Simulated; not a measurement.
# Geometry relaxation of SiH3Cl

The run: geometry relaxation of SiH3Cl. Method and program: RKS PBE0-D4/def2-TZVP.

Figures and captions count atoms from 1; the log counts them from 0 in places.

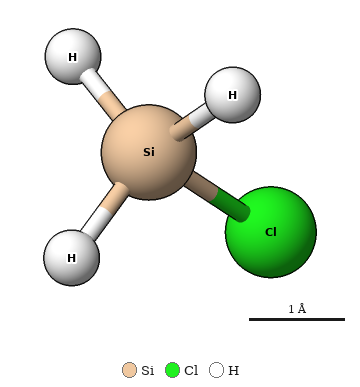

The structure as given in the input (ball-and-stick view, seen at a tilt). Bond lengths as drawn: Cl–Si 2.07 Å and H–Si 1.48 Å.

Input
```yaml
crystal:
  periodic: [false, false, false]
  atoms:
    - {symbol: Si, position_ang: [0.239689, 0.004870, 1.431182]}
    - {symbol: Cl, position_ang: [-0.072875, -0.336906, 3.452803]}
    - {symbol: H, position_ang: [0.325635, 1.469937, 1.267279]}
    - {symbol: H, position_ang: [-0.942300, -0.574617, 0.750842]}
    - {symbol: H, position_ang: [1.493055, -0.693460, 1.082022]}
basis:
  gaussian: {orbitals: def2-TZVP}
hamiltonian: {xc: pbe0, dispersion: d4}
relax: {f_tol: 0.005, max_steps: 200}
```

Launch command:
```bash
dft run in.yaml --threads 4 --pin off --events-out ev --progress --plain --max-ram 9574MiB
```

Output
```
Functional definition: PBE0
  name "PBE0"
  cite "Adamo & Barone, J. Chem. Phys. 110, 6158 (1999) doi:10.1063/1.478522"
  cite "Perdew, Burke & Ernzerhof, Phys. Rev. Lett. 77, 3865 (1996) doi:10.1103/PhysRevLett.77.3865"
  parent pbe
  parameter a = 0.25
  parameter kappa = 0.804
  parameter beta = 0.06672455060314922
  exchange = (1 - a)*pbe_x(kappa = kappa, mu = beta*pi^2/3) + a*exact_x
  correlation = pbe_c(beta = beta)
668 factors; their error is unknown
mean field evaluation 1: about -20442.9527 eV, gradient 1.0e1 eV
mean field evaluation 2: about -20443.1526 eV, gradient 7.0e0 eV
mean field evaluation 4: about -20443.2417 eV, gradient 1.6e-1 eV
mean field evaluation 8: about -20443.3125 eV, gradient 1.9e-2 eV
mean field -20443.31249944 eV, -751.2778773796 hartree, gradient 6.1e-5 eV, S^2 0.000000; 0 other end points of the search recorded, 0 dependent functions left out
the calculation of the forces begins
reference -20443.31252602 eV, -751.2778783563 hartree; 17, 17 occupied and 75, 75 virtual orbitals, 668 factors
relax step   1: F+E_penalty+E_count = -20443.37485294 eV  Δ(F+E_penalty+E_count) = +0.000e0 eV  max|allowed force component| = 7.009e-1 eV/Å  Δτ_max = 0.0000 Å  (20 SCF iters, accepted)
these checks for a lower state are left out or cut short: starts, cluster_reference, orbital_swaps, neighbouring_geometries, increment
668 factors; their error is unknown
mean field evaluation 16: about -20443.3283 eV, gradient 1.0e-1 eV
mean field -20443.32833240 eV, -751.2784592302 hartree, gradient 5.7e-5 eV, S^2 0.000000; 0 other end points of the search recorded, 0 dependent functions left out
the calculation of the forces begins
reference -20443.32835880 eV, -751.2784602001 hartree; 17, 17 occupied and 75, 75 virtual orbitals, 668 factors
relax step   2: F+E_penalty+E_count = -20443.39052332 eV  Δ(F+E_penalty+E_count) = -1.567e-2 eV  max|allowed force component| = 2.535e-1 eV/Å  Δτ_max = 0.0586 Å  (23 SCF iters, accepted)
these checks for a lower state are left out or cut short: starts, cluster_reference, orbital_swaps, neighbouring_geometries, increment
668 factors; their error is unknown
mean field -20443.33408780 eV, -751.2786707373 hartree, gradient 4.4e-5 eV, S^2 0.000000; 0 other end points of the search recorded, 0 dependent functions left out
the calculation of the forces begins
reference -20443.33411420 eV, -751.2786717073 hartree; 17, 17 occupied and 75, 75 virtual orbitals, 668 factors
relax step   3: F+E_penalty+E_count = -20443.39641986 eV  Δ(F+E_penalty+E_count) = -5.897e-3 eV  max|allowed force component| = 6.488e-2 eV/Å  Δτ_max = 0.0273 Å  (23 SCF iters, accepted)
these checks for a lower state are left out or cut short: starts, cluster_reference, orbital_swaps, neighbouring_geometries, increment
668 factors; their error is unknown
mean field -20443.33419663 eV, -751.2786747364 hartree, gradient 5.3e-6 eV, S^2 0.000000; 0 other end points of the search recorded, 0 dependent functions left out
the calculation of the forces begins
reference -20443.33422303 eV, -751.2786757068 hartree; 17, 17 occupied and 75, 75 virtual orbitals, 668 factors
relax step   4: F+E_penalty+E_count = -20443.39651401 eV  Δ(F+E_penalty+E_count) = -9.415e-5 eV  max|allowed force component| = 2.622e-3 eV/Å  Δτ_max = 0.0016 Å  (21 SCF iters, accepted)
668 factors; their error is unknown
mean field evaluation 32: about -20442.9749 eV, gradient 1.0e1 eV
```

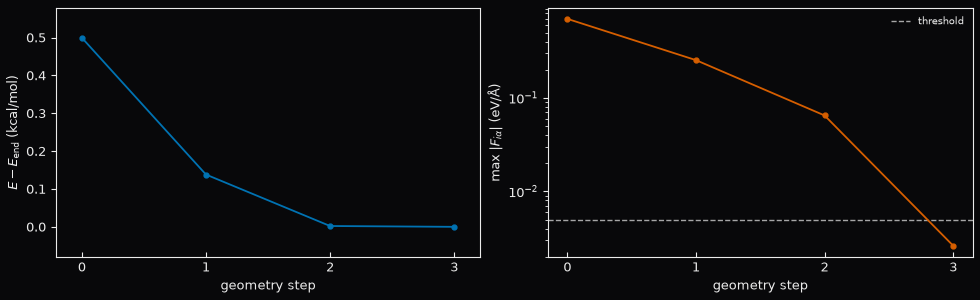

Progress of the relaxation, step by step (the first geometry is step 0 here and step 1 in the log).

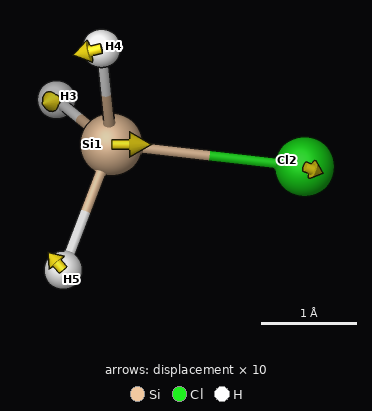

The starting structure with the displacements as yellow arrows, magnified 10 times (ball-and-stick view, seen at a tilt). The two geometries are laid on each other by the best rigid fit. Si1 moves most after the best rigid fit: 0.043 Å. By element the largest moves are Si 0.043 Å, H 0.033 Å, Cl 0.023 Å. Among the contacts that change: Si1–Cl2 2.074 → 2.053 Å. Among the angles that change: Cl2–Si1–H4 105.2° → 108.5°, Cl2–Si1–H3 106.3° → 108.5°, H3–Si1–H4 112.5° → 110.4°. The energy falls by 0.50 kcal/mol in 3 geometry steps. Largest force component: 0.7 eV/Å at the start, 0.0026 eV/Å at the end. (Atoms are counted from 1 in the order of the input.)

```
mean field -20443.33419663 eV, -751.2786747364 hartree, gradient 5.3e-6 eV, S^2 0.000000; 1 other end points of the search recorded, 0 dependent functions left out
the calculation of the forces begins
reference -20443.33422303 eV, -751.2786757068 hartree; 17, 17 occupied and 75, 75 virtual orbitals, 668 factors
Total energy: -20443.39654042 eV, -751.2809658284 hartree
Atom 0 at     0.227238    -0.005264     1.471472 Å, force    -0.000337    -0.000256     0.000897 eV/Å
Atom 1 at    -0.070066    -0.337371     3.475968 Å, force    -0.000174    -0.000178     0.000976 eV/Å
Atom 2 at     0.329440     1.454575     1.246557 Å, force     0.000224     0.002622    -0.000251 eV/Å
Atom 3 at    -0.924310    -0.562835     0.726323 Å, force    -0.001999    -0.000990    -0.001043 eV/Å
Atom 4 at     1.480902    -0.679281     1.063808 Å, force     0.002286    -0.001198    -0.000579 eV/Å
Dipole moment:     0.037962     0.042403    -0.255905 e Å
```

Trajectory as extended XYZ (Å, eV, eV/Å), 4 frames, from step=1 to step=4
```
5
Properties=species:S:1:pos:R:3:forces:R:3 step=1 energy=-20443.37485
Si    0.2397    0.0049    1.4312   -0.2534  -0.1955   0.7009
Cl   -0.0729   -0.3369    3.4528    0.0591   0.0476  -0.1840
H     0.3256    1.4699    1.2673    0.0480   0.0277  -0.1748
H    -0.9423   -0.5746    0.7508    0.1086   0.0728  -0.1686
H     1.4931   -0.6935    1.0820    0.0378   0.0474  -0.1734
5
Properties=species:S:1:pos:R:3:forces:R:3 step=2 energy=-20443.39052
Si    0.2236   -0.0085    1.4859   -0.0096  -0.0002  -0.0554
Cl   -0.0698   -0.3394    3.5016    0.0231   0.0342  -0.2535
H     0.3307    1.4476    1.2344   -0.0163   0.0080   0.0923
H    -0.9163   -0.5571    0.7094   -0.0017  -0.0119   0.1276
H     1.4749   -0.6728    1.0528    0.0045  -0.0301   0.0889
5
Properties=species:S:1:pos:R:3:forces:R:3 step=3 energy=-20443.39642
Si    0.2270   -0.0055    1.4729    0.0095   0.0107  -0.0649
Cl   -0.0697   -0.3371    3.4745   -0.0084  -0.0092   0.0538
H     0.3294    1.4546    1.2467   -0.0006  -0.0056   0.0025
H    -0.9244   -0.5629    0.7262    0.0044   0.0019   0.0055
H     1.4809   -0.6793    1.0639   -0.0048   0.0022   0.0031
5
Properties=species:S:1:pos:R:3:forces:R:3 step=4 energy=-20443.39651
Si    0.2272   -0.0053    1.4715   -0.0003  -0.0003   0.0009
Cl   -0.0701   -0.3374    3.4760   -0.0002  -0.0002   0.0010
H     0.3294    1.4546    1.2466    0.0002   0.0026  -0.0003
H    -0.9243   -0.5628    0.7263   -0.0020  -0.0010  -0.0010
H     1.4809   -0.6793    1.0638    0.0023  -0.0012  -0.0006
```

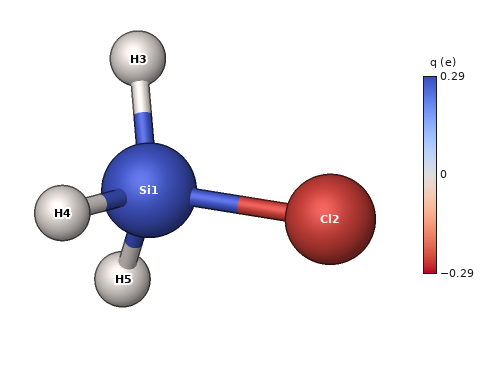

Mulliken charges, as the colour of each atom (ball-and-stick view, seen at a tilt; atoms are numbered from 1 in the order of the input; Mulliken charges depend strongly on the basis). By element: Si +0.28, Cl −0.25 and H −0.01 e.

Key numbers

```json
{"quantity": "outcome", "value": "converged"}
{"quantity": "total energy", "value": "−20443.3965 eV"}
{"quantity": "mean-field energy", "value": "−20443.3342 eV"}
{"quantity": "dispersion energy", "value": "−0.0623 eV"}
{"quantity": "SCF solution under orbital rotations", "value": "stable"}
{"quantity": "largest force (length of the vector) at the end", "value": "0.003 eV/Å"}
{"quantity": "dipole moment", "value": "1.26 D"}
{"quantity": "hardware", "value": "4 threads of Intel Xeon, 31 GiB of memory available, shared host"}
{"quantity": "wall time", "value": "1.4 s (CPU time 4.6 s)"}
{"quantity": "peak memory", "value": "0.49 GiB"}
```
